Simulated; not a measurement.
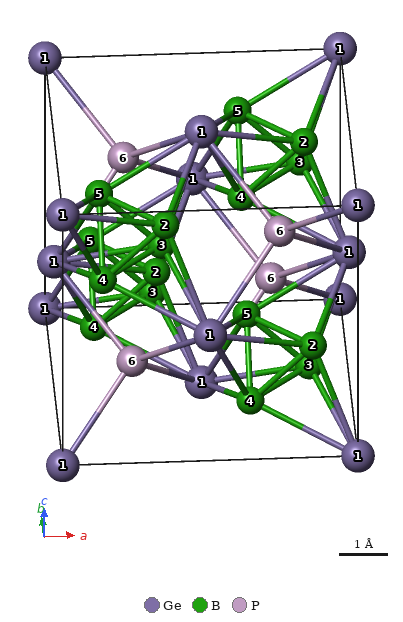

The input geometry (ball-and-stick view of the cell 4 times as large as that of the calculation, set on its symmetry axes, seen at an oblique angle; atoms are numbered from 1 in the order of the input). An atom can appear more than once, as a periodic image.

Run report: GeB4P, band-structure calculation

The run: band-structure calculation of GeB4P (F-43m, 6 atoms in the cell). Method and program: DFT PBE, scalar-relativistic, plane waves, PAW, no spin polarisation.

The structure was made by a generator, so it may or may not be a known phase. Figures and captions count atoms from 1; the log counts them from 0 in places.

**Input**
```yaml
crystal:
  lattice:
    - [0.0, 3.1009862087, 3.1009862087]
    - [3.1009862087, 0.0, 3.1009862087]
    - [3.1009862087, 3.1009862087, 0.0]
  atoms:
    - { symbol: Ge, position: [0.0, 0.0, 0.0] }
    - { symbol: B, position: [0.3558314883, 0.3558314883, 0.3558314883] }
    - { symbol: B, position: [0.932505535, 0.3558314883, 0.3558314883] }
    - { symbol: B, position: [0.3558314883, 0.3558314883, 0.932505535] }
    - { symbol: B, position: [0.3558314883, 0.932505535, 0.3558314883] }
    - { symbol: P, position: [0.75, 0.75, 0.75] }
basis:
  ecutwfc: 420
kpoints:
  mp_grid: { grid: [10, 10, 10] }
  band_path:
    path:
      - [[0.0, 0.0, 0.0], [-0.5, -0.5, 0.0], [-0.375, -0.375, 0.25]]
      - [[-0.375, 0.0, 0.375], [0.0, 0.0, 0.0], [0.0, 0.0, 0.5], [-0.5, -0.25, 0.25], [-0.5, -0.5, 0.0]]
    npoints: 14
hamiltonian:
  xc: pbe
scf:
  occupations: { method: gaussian, width: 0.1 }
  n_extra_bands: 15
output:
  forces: true
  stress: true
  eigenvalues: true
  populations: true
  dos: { projected: true, de: 0.02, nscf_kmesh: { grid: [12, 12, 12] } }
  bader: true
  write_density: true
  write_potential: true
  elf: true
  volumetric_format: npy
```

Run on 1 thread of Arm Neoverse V1, 24 GiB of memory available, shared host.

Run as:
```bash
dft run input.yaml --threads 1 --pin off --max-ram 2560MiB --backend cpu --events-out ev --progress --plain --runs-dir out
```

**The program's output**
```
scf.n_extra_bands = 15 over 16 filled bands (N_el = 31.0): the run solves 31 bands
Engine: dft, aarch64-unknown-linux-gnu
Pseudopotentials: kind: paw
Pseudopotential: Ge, paw, valence charge 14, recommended cutoff 420 eV (normal), Ge.paw
Pseudopotential: B, paw, valence charge 3, recommended cutoff 420 eV (normal), B.paw
Pseudopotential: P, paw, valence charge 5, recommended cutoff 420 eV (normal), P.paw
Functional definition: PBE
  parameter kappa = 0.804
  parameter beta = 0.06672455060314922
  exchange = pbe_x(kappa = kappa, mu = beta*pi^2/3)
  correlation = pbe_c(beta = beta)
Crystal: 6 atoms, lattice volume = 59.639 Å³
Basis set: ecut = 420 eV, 1211 PW (Γ), exchange–correlation on 60×60×60 points (8 copies of the dense FFT grid, shifted against one another)
Bands: 31, of which v1, the nominal top of the filled ones, is band 16 counted from 1 (15 counted from 0)
Symmetry: 24 space group operations
Space group: F-43m (ITA 216), of the structure as read, at distance tolerance 3.9e-5 Å
k-points: 47 of 1000 (time reversal used)
Non-local potential: Ge, projectors of the file, l = 0: 2, l = 1: 2, l = 2: 3, l = 3: 1
Non-local potential: B, projectors of the file, l = 0: 2, l = 1: 2, l = 2: 1
Non-local potential: P, projectors of the file, l = 0: 2, l = 1: 2, l = 2: 2
PAW form: soft (Blöchl's): semilocal exchange-correlation on the pseudo side does not see the compensation charge
PAW one-centre angular grid: Ge, 590 points (default); XC on 64 Gauss nodes
PAW one-centre angular grid: B, 110 points (default); XC on 64 Gauss nodes
PAW one-centre angular grid: P, 110 points (default); XC on 64 Gauss nodes
Initial density: superposition of atomic densities (neutral atoms: chi_scale 0, normalization atom), corrected by the library's trained network
Initial wavefunctions: pseudopotential atomic-orbital guess
Functional: x = pbe(κ = 0.804, μ = 0.2195149727645171), c = pbe(β = 0.06672455060314922)
SCF iter   1: F=—  HF=-5664.949391 eV  |F-HF|=—  |Δ(HF+E_count)|=         —  Δρ=5.05e-3  dr2=2.34e-2  ethr=1.77e-3  ⟨swp⟩=5.2  Hψ=6802  notcnv=0  defer=152
preconditioner: auto → Kerker (q_TF=auto, 2.446 Å⁻¹)  [metal: Δε(μ)=0.032 eV  Ē_g=19.086 eV  σ=0.100 eV  W_gap=0.18  n_scr=14 (ndim 8)  ℏωp=26.8 eV  f_vac=0.000  D(μ)=2.76/eV (n_scr^D=26)]
SCF iter   2: F=—  HF=-5664.945319 eV  |F-HF|=—  |Δ(HF+E_count)|=   4.07e-3  Δρ=2.72e-3  dr2=5.80e-3  ethr=7.55e-5  ⟨swp⟩=1.0  Hψ=1833  notcnv=0  defer=183
SCF iter   3: F=—  HF=-5664.944326 eV  |F-HF|=—  |Δ(HF+E_count)|=   9.93e-4  Δρ=5.53e-4  dr2=2.10e-4  ethr=1.87e-5  ⟨swp⟩=2.6  Hψ=1839  notcnv=0  defer=183
SCF iter   4: F=—  HF=-5664.944232 eV  |F-HF|=—  |Δ(HF+E_count)|=   9.45e-5  Δρ=1.54e-4  dr2=1.05e-5  ethr=6.77e-7  ⟨swp⟩=2.0  Hψ=1812  notcnv=0  defer=183
SCF iter   5: F=—  HF=-5664.944233 eV  |F-HF|=—  |Δ(HF+E_count)|=   1.34e-6  Δρ=6.17e-5  dr2=1.28e-6  ethr=3.38e-8  ⟨swp⟩=2.0  Hψ=1333  notcnv=0  defer=183
SCF iter   6: F=-5664.944233 eV  HF=-5664.944233 eV  |F-HF|=1.55e-10  |Δ(HF+E_count)|=   1.29e-8  Δρ=8.72e-6  dr2=3.16e-8  ethr=3.23e-10  ⟨swp⟩=11.3  Hψ=9855  notcnv=0
SCF 1 converged in 6 iterations: F = -5664.944233 eV  dr2 = 3.16e-8
  greatest PAW one-centre occupation: 0.999 electrons in one spin orbital (limit 2), on the Ge atom at site 0 (counted from 0), in its partial waves of l = 2
```

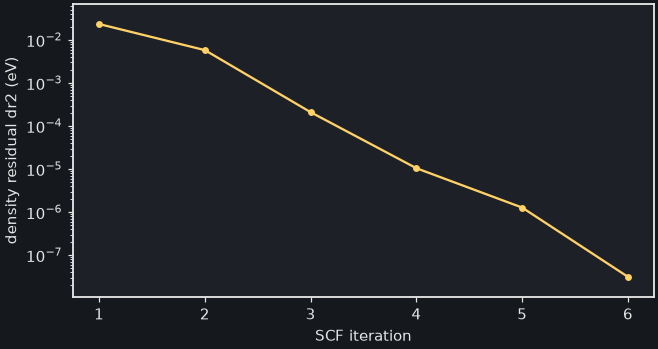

Convergence of the self-consistent field: density residual dr2 against the SCF iteration. The residual falls at every step.

```
NSCF: frozen V_eff on 86 k-points
NSCF: frozen V_eff on 72 k-points
SCF converged after 6 iterations
Free energy (F): -5664.944233 eV
Harris-Foulkes:  -5664.944233 eV  (|F-HF|=1.55e-10)
Internal energy: -5664.930602 eV  (E = F + TS)
E sigma→0 (E₀):  -5664.937418 eV
Entropy (-TS):   -0.013631 eV (-2.272 meV/atom)
Fermi energy:    11.572180 eV
--- Per-component energies (eV) ---
  E_band       = -22.657959
  E_kinetic    = 359.262869
  E_local      = -2464.857642  (includes V_loc(G=0)·N_el)
  E_nonlocal   = 498.931482
  E_hartree    = 1090.578817
  E_xc         = -262.154131
  E_vxc        = -273.739091  (∫ρ·V_xc dr)
  E_paw        = -2898.983089  (= ΣΔE_a)
  E_vpaw       = -323.415298  (= ΣTr[D̂ρ^β])
  E_aug_tail   = 0.000309  (compensation charges beyond the density's cutoff)
  E_ewald      = -1987.709217
  E_smearing   = -0.013631  (= −TS)
  E_closure    = 0.000000  (closes the sum)
  Σ components = -5664.944233   (vs F -5664.944233, Δ=0.00e0)
--- Forces (eV/Å), atoms counted from 1 ---
  atom   1  Ge    -0.00000000     0.00000000     0.00000000
  atom   2  B     -0.00011690    -0.00011690    -0.00011690
  atom   3  B     -0.00011690     0.00011690     0.00011690
  atom   4  B      0.00011690     0.00011690    -0.00011690
  atom   5  B      0.00011690    -0.00011690     0.00011690
  atom   6  P      0.00000000    -0.00000000     0.00000000
  max |Σ_I F_I| component: 1.82e-17 eV/Å
--- Stress (GPa, compression-positive) ---
       -0.003683       0.000000      -0.000000
        0.000000      -0.003683       0.000000
       -0.000000       0.000000      -0.003683
  P = ⅓ Tr σ = -0.0037 GPa (-0.037 kbar)
--- Band table (eV; the first three rows and the last of 47) ---
  k-point 0: bands = ["-13.2947", "-13.2947", "-13.2947", "-13.2826", "-13.2826", "-4.5750", "1.9162", "5.4287", "5.4287", "5.4287", "7.2969", "7.7425", "7.7425", "7.7425", "8.0121", "9.5729", "9.5729", "10.4584", "10.4584", "10.4584", "18.6962", "18.6962", "18.6962", "20.3175", "20.3175", "20.3175", "25.4207", "25.4207", "25.4207", "26.3707", "26.3707"]
  k-point 1: bands = ["-13.2947", "-13.2944", "-13.2944", "-13.2825", "-13.2825", "-4.4756", "1.6899", "4.9630", "5.3423", "5.3423", "6.7424", "7.6883", "7.8434", "7.8434", "9.0002", "9.0002", "9.2688", "11.0136", "11.3539", "11.3539", "18.1008", "18.4514", "18.4514", "20.0669", "20.0669", "20.3433", "24.9539", "25.1843", "25.1843", "26.3978", "26.3978"]
  k-point 2: bands = ["-13.2948", "-13.2937", "-13.2937", "-13.2824", "-13.2824", "-4.1784", "1.0152", "4.1984", "5.1802", "5.1802", "6.2656", "7.5008", "7.5008", "7.9277", "9.1381", "9.1381", "11.1594", "12.2624", "12.7100", "12.7100", "16.7806", "17.4688", "17.4688", "19.9103", "19.9103", "20.4118", "23.8433", "24.4818", "24.4818", "26.2503", "26.2503"]
  k-point 46: bands = ["-13.2954", "-13.2920", "-13.2882", "-13.2835", "-13.2808", "-1.6177", "-0.5927", "-0.0068", "1.7649", "5.2109", "6.9204", "7.0726", "9.0561", "11.5254", "12.2383", "12.3578", "12.6555", "14.0697", "14.2318", "14.9563", "15.4000", "16.5303", "17.5378", "17.7231", "18.5179", "19.5380", "20.8687", "21.8006", "22.2380", "23.5541", "23.5635"]
--- Löwdin populations: 6 sites ---
  site symbol       q [e]
     0     Ge     13.4650
     1      B      3.2115
     2      B      3.2115
     3      B      3.2115
     4      B      3.2115
     5      P      4.4215
  spilling = 0.008633 (of n_electrons = 31.000000)
--- Bader charges: 6 sites ---
  site symbol  charge [e]  shift [e]
     0     Ge      0.6626     0.0000
     1      B     -0.1667     0.0000
     2      B     -0.1667     0.0000
     3      B     -0.1667     0.0000
     4      B     -0.1667     0.0000
     5      P      0.0041     0.0000
  estimated error of the sums over rays = 9.9e-4 e
```

**File bader_charges.tsv**
```
# site	symbol	x_ang	y_ang	z_ang	partial_charge_e	electrons	volume_ang3	relative_density_drop	shared_charge_e	partial_wave_shift_e
# quadrature_error_electrons = 9.9e-4
0	Ge	0.0000	0.0000	0.0000	0.66259	31.33741	11.75	-	0.66259	0.00002
1	B	2.2069	2.2069	2.2069	-0.16669	5.16669	8.51	-	-0.16669	0.00000
2	B	2.2069	3.9951	3.9951	-0.16668	5.16668	8.51	-	-0.16668	0.00000
3	B	3.9951	3.9951	2.2069	-0.16668	5.16668	8.51	-	-0.16668	0.00000
4	B	3.9951	2.2069	3.9951	-0.16668	5.16668	8.51	-	-0.16668	0.00000
5	P	4.6515	4.6515	4.6515	0.00415	14.99585	13.83	-	0.00415	0.00000
```

**File populations.tsv**
```
# site	symbol	l	j	q
# orbitals = lowdin
# n_electrons = 31.000000
# spilling = 0.008633
0	Ge	0_4S	-	1.571440
0	Ge	1_4P	-	1.896269
0	Ge	2_3D	-	9.997276
1	B	0_2S	-	0.942444
1	B	1_2P	-	2.269041
2	B	0_2S	-	0.942444
2	B	1_2P	-	2.269041
3	B	0_2S	-	0.942444
3	B	1_2P	-	2.269041
4	B	0_2S	-	0.942444
4	B	1_2P	-	2.269041
5	P	0_3S	-	1.774159
5	P	1_3P	-	2.647292
```

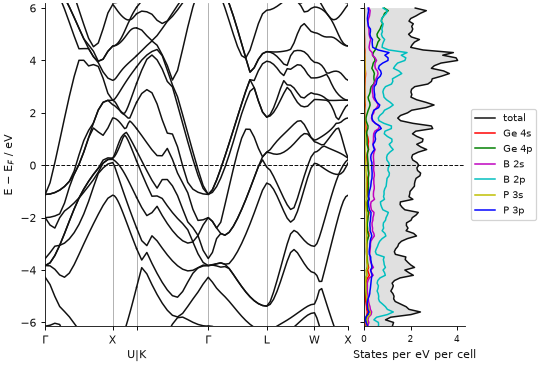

Band structure along Γ–X–U|K–Γ–L–W–X and density of states (projected on Löwdin-orthogonalised atomic shells), with energies from the Fermi level. Bands cross the Fermi level: a metal at this level of theory.

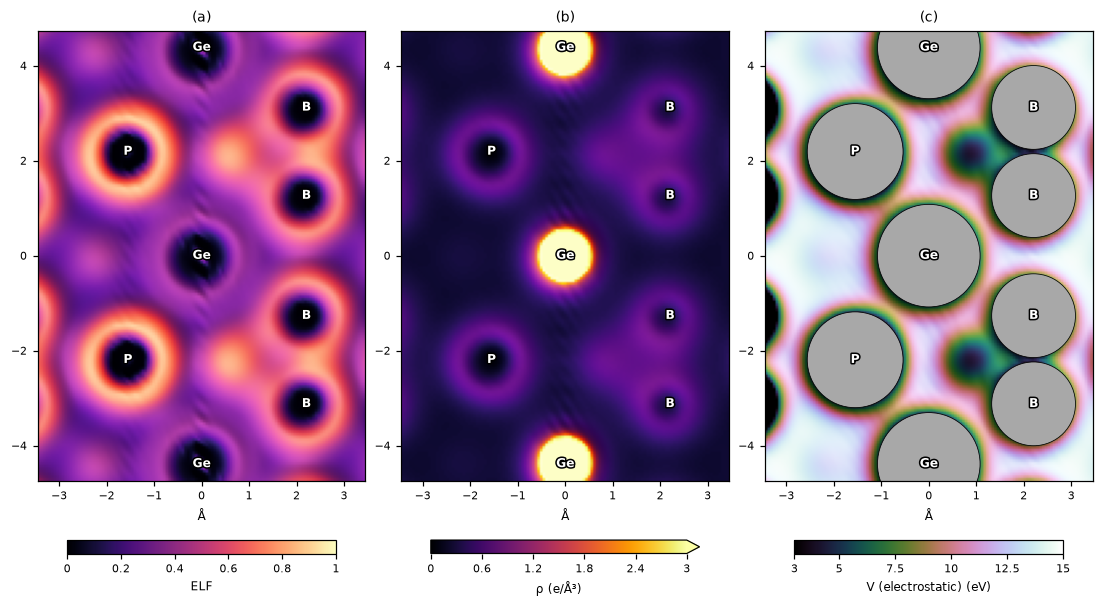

(a) electron localisation function; (b) valence pseudo-density; (c) electrostatic potential energy of an electron on the (011) plane of the conventional cell. Grey discs, where drawn, cover atomic cores. The section cuts through Ge, B and P sites. B–B (1.86 Å): ρ at the midpoint is about 0.66 e/Å³; the ELF peaks at about 0.70 between the atoms, which marks a shared electron pair. Ge–B (2.54 Å): ρ at the midpoint is about 0.29 e/Å³; the ELF peaks at about 0.60 in the valence shell of B, 0.8 Å from its nucleus, and drops to about 0.30 between the two atoms. Ge–P (2.69 Å): the density is about 0.29 e/Å³ at the midpoint; the ELF peaks at about 0.80 in the valence shell of P, 0.8 Å from its nucleus, and drops to about 0.35 between the two atoms. Away from the nuclei the density in this plane falls to 0.17 e/Å³ at its lowest. Outside the cores the potential energy rises away from the atoms and is highest about 1.5 Å from the nearest atoms; outside the discs it spans about 10 eV, and its zero is arbitrary. The fields are those of the smooth PAW valence density.

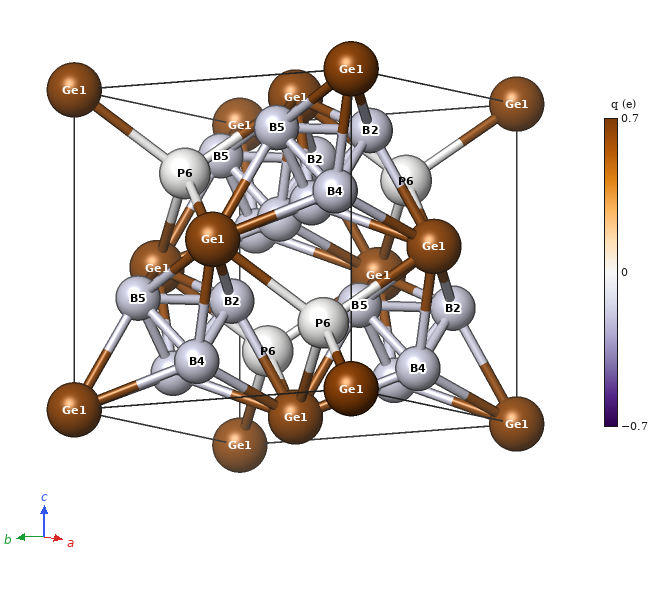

Bader charges, as the colour of each atom (ball-and-stick view of the cell 4 times as large as that of the calculation, set on its symmetry axes, seen at an oblique angle; atoms are numbered from 1 in the order of the input). By element: Ge +0.66, B −0.17 and P 0.00 e.

**Summary**

```tsv
quantity	value
outcome	converged
space group (tolerance 0.01 Å)	F-43m (216)
electrons treated	31
free energy	−5664.9442 eV
Fermi energy	11.572 eV
gap on the k-point mesh	none (metallic)
pressure	0.00 GPa
largest force (length of the vector)	under 0.001 eV/Å
wall time	61 s
peak memory	0.36 GiB
```
